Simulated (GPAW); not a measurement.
# X-ray absorption near the Nb L₃ edge of Nb₄C₃, site by site

Nb₄C₃, cubic, space group Pm3̄m (No. 221); a = 4.471 Å. GPAW gave the spectrum, with LDA and dipole transitions into the empty bands. One of the 28 atoms of the repeated cell carries a core hole, and the excited electron sits in the lowest empty state. The lines are broadened by a Gaussian of 1.66 eV full width that widens to 3.5 eV at 25 eV.

Each curve counts energy from its own Fermi level and is scaled to a mean of 1 over the first 20 eV.

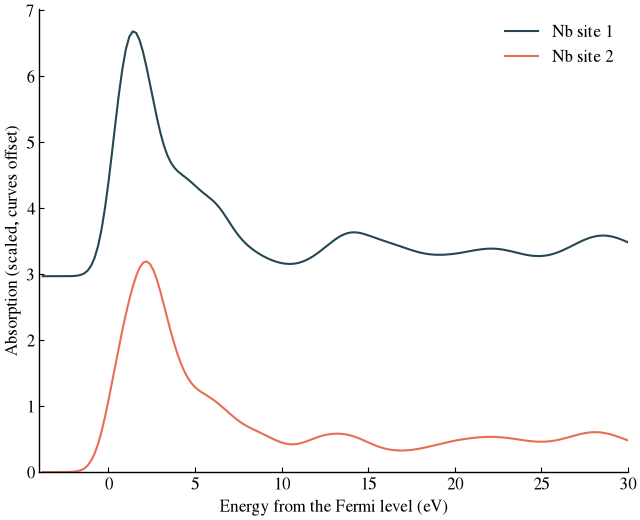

| site | nearest neighbours | strongest maximum (eV) |
| --- | --- | --- |
| Nb 1 | six C at 2.24 Å | 1.5 |
| Nb 2 | four C at 2.24 Å | 2.2 |

The computed threshold of site 2 lies 0.81 eV below that of site 1; on a photon-energy axis the curves would be shifted by as much. The crystal has two inequivalent Nb sites, all shown here. Only the L₃ part is shown: the L₂ edge isn't added. The holes repeat every 7.7 Å, close enough that they may still act on each other. Whether Nb₄C₃ takes this structure at room conditions isn't tested here.

Run times and hardware (GPAW, LDA, Nb4C3, cutoff 430 eV), all on 4 MPI ranks of Arm Neoverse V2, shared host:

| run | atoms | k-mesh | spectrum's k-mesh | empty bands | core hole | runs | wall time |
| --- | --- | --- | --- | --- | --- | --- | --- |
| SCF | 7 | 6×6×6 | – | – | – | 1 | 17 s |
| core-level spectrum | 28 | 4×4×4 | 4×4×4 | 295 | XCH | 2 | 16 min each |
